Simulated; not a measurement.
# Monte Carlo simulation of the spins in GdRh₃B₂

GdRh₃B₂ (space group P6/mmm, No. 191), with a = 5.403 Å and c = 3.112 Å. Classical Heisenberg spins (768 of them), simulated by Monte Carlo with exchange couplings computed with PBEsol with a Hubbard term (U − J = 6.0 eV on Gd, a chosen value on which the result depends).

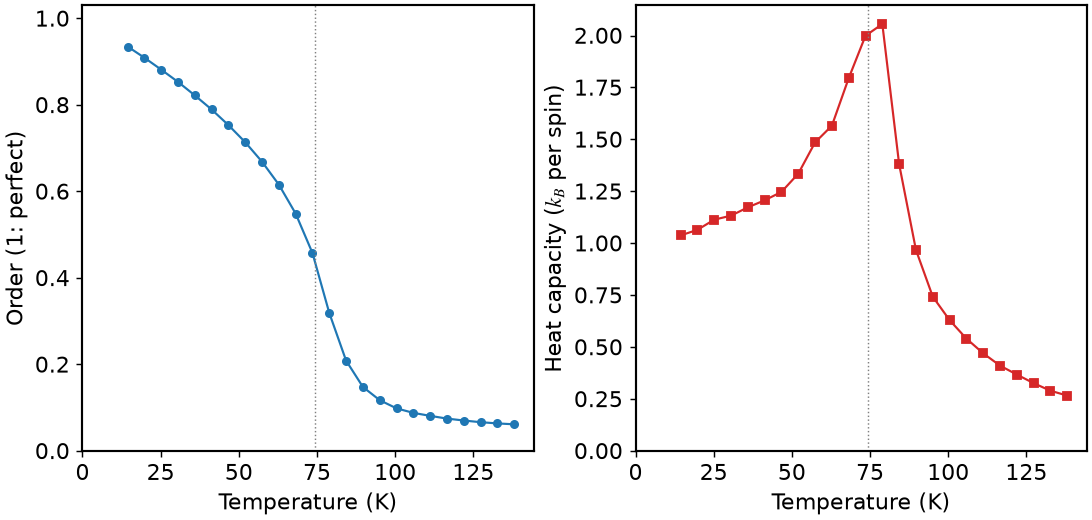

The heat capacity peaks near 74 K, where the ferromagnetic order breaks down; the grid of temperatures makes this uncertain by some 5 K. Mean-field theory with the same couplings puts the transition at 117 K, about 60 % higher, because it leaves out the fluctuations of neighbouring spins. Couplings and temperature belong to the order that was computed; the real material may order differently. Above the peak a little order remains because the simulated piece of crystal is finite, and the scatter of the points is statistical. Towards low temperature the heat capacity tends to one k_B per spin, not to zero: the spins are classical vectors.

The run (SCF, exchange couplings and bands, from a saved state, PBEsol+U, spin-polarised, GdB2Rh3, 6 atoms, k-mesh 10×10×14, cutoff 420 eV) took 13 min on 8 threads of Intel Xeon at 2.70GHz, shared host. The earlier runs whose files it reads are not counted.
